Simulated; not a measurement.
# Atoms in Si

Si (space group Fd3̄m, No. 227), a = 5.444 Å. This is the relaxed structure, by r²SCAN.

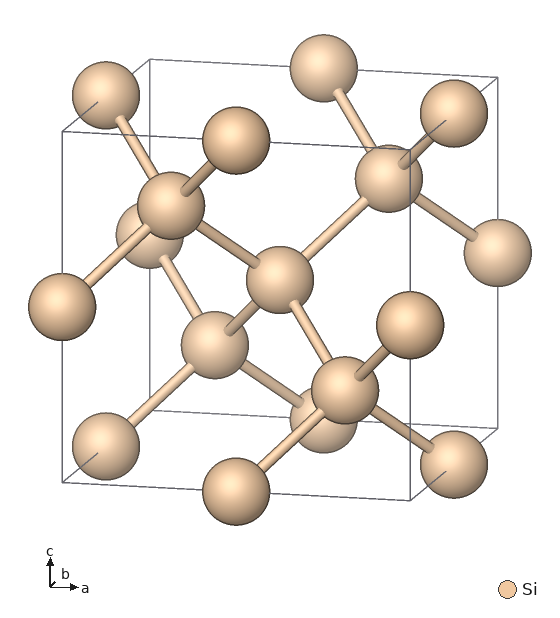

The frame is the conventional cell.

Around each Si lie four Si, at the corners of a regular tetrahedron, 2.36 Å away. Taken together, the bonds run through the whole crystal in three dimensions.

The conventional cell holds 8 formula units in 161.3 Å³, which makes a density of 2.31 g/cm³.

The cell of this ordinary form of Si was measured under non-ambient conditions, so its lattice constants may differ a little from the usual ones.

Cost of the run (cell relaxation, r2SCAN, Si, 2 atoms, k-mesh 8×8×8, cutoff 500 eV): 2 s of wall time on 4 threads of Arm Neoverse V2, shared host.
